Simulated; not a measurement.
## Run report: CH₈SSi₃, single-point calculation

CH₈SSi₃, SMILES [SiH3]C1([SiH3])[SiH2]S1, computed with RHF-MP2, frozen core/def2-QZVPP.

The geometry comes from this level: PBE0-D4/def2-TZVP.

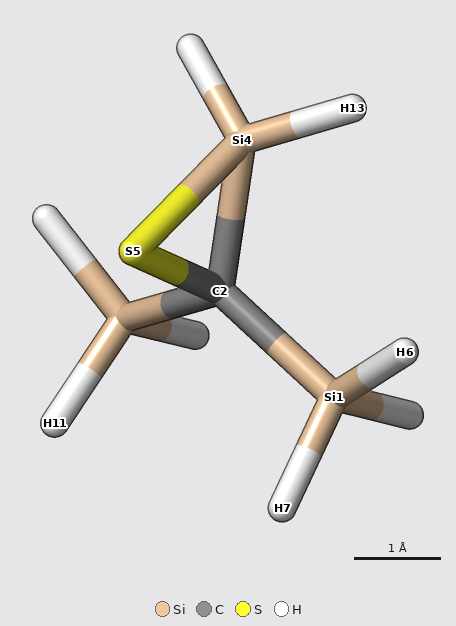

The structure as given in the input (stick view, seen at a tilt; atoms are numbered from 1 in the order of the input).

## Input file
```yaml
crystal:
  periodic: [false, false, false]
  atoms:
    - {symbol: Si, position_ang: [-1.749489, 0.116691, -0.450878]}
    - {symbol: C, position_ang: [0.087350, 0.121834, -0.131628]}
    - {symbol: Si, position_ang: [1.025939, -1.488738, -0.163621]}
    - {symbol: Si, position_ang: [0.775954, 1.494264, 0.885159]}
    - {symbol: S, position_ang: [0.957130, 1.435418, -1.193047]}
    - {symbol: H, position_ang: [-2.286683, 1.490818, -0.272803]}
    - {symbol: H, position_ang: [-2.026826, -0.343144, -1.836657]}
    - {symbol: H, position_ang: [-2.420966, -0.806459, 0.505143]}
    - {symbol: H, position_ang: [0.411599, -2.445137, 0.798123]}
    - {symbol: H, position_ang: [2.441574, -1.244307, 0.216829]}
    - {symbol: H, position_ang: [0.978915, -2.081524, -1.525659]}
    - {symbol: H, position_ang: [1.980499, 1.240237, 1.702584]}
    - {symbol: H, position_ang: [-0.154496, 2.475246, 1.481455]}
basis:
  gaussian: {orbitals: "def2-QZVPP.json"}
correlation: {method: mp2}
```

Machine: 4 threads of Arm Neoverse V2, 23 GiB of memory available, shared host.

Launched with:
```bash
dft run in.yaml --threads 4 --pin off --events-out ev --progress --plain --max-ram 10444MiB
```

## Output
```
Functional definition: HF
  name "HF"
  cite "Fock, Z. Phys. 61, 126 (1930) doi:10.1007/BF01340294"
  parent pbe
  exchange = exact_x
  correlation = 0
3363 factors; integrals over basis functions are off by at most 8.7e-4 eV
mean field evaluation 1: about -35560.4164 eV, gradient 2.9e1 eV
mean field evaluation 2: about -35560.6438 eV, gradient 2.9e1 eV
mean field evaluation 4: about -35563.8469 eV, gradient 5.6e0 eV
mean field evaluation 8: about -35563.9571 eV, gradient 3.0e-1 eV
mean field -35563.95764024 eV, -1306.9513371625 hartree, gradient 2.5e-6 eV, S^2 0.000000; 0 other end points of the search recorded, 0 dependent functions left out
21 core orbitals not correlated: weight in the atoms' cores, before any rotation towards them, 1.000 or more for the frozen orbitals, at most 0.000 for the correlated occupied ones
reference -35563.95764024 eV, -1306.9513371625 hartree; 15, 15 occupied and 541, 541 virtual orbitals, 3363 factors
second order -21.06203790 eV of doubles, -0.00000000 eV of singles
Total energy: -35585.01967814 eV, -1307.7253527789 hartree
```

## Summary

```json
{"quantity": "outcome", "value": "converged"}
{"quantity": "total energy", "value": "−35585.0197 eV"}
{"quantity": "mean-field energy", "value": "−35563.9576 eV"}
{"quantity": "SCF solution under orbital rotations", "value": "stable"}
{"quantity": "wall time", "value": "33 s (CPU time 2.1 min)"}
{"quantity": "peak memory", "value": "4.8 GiB"}
```
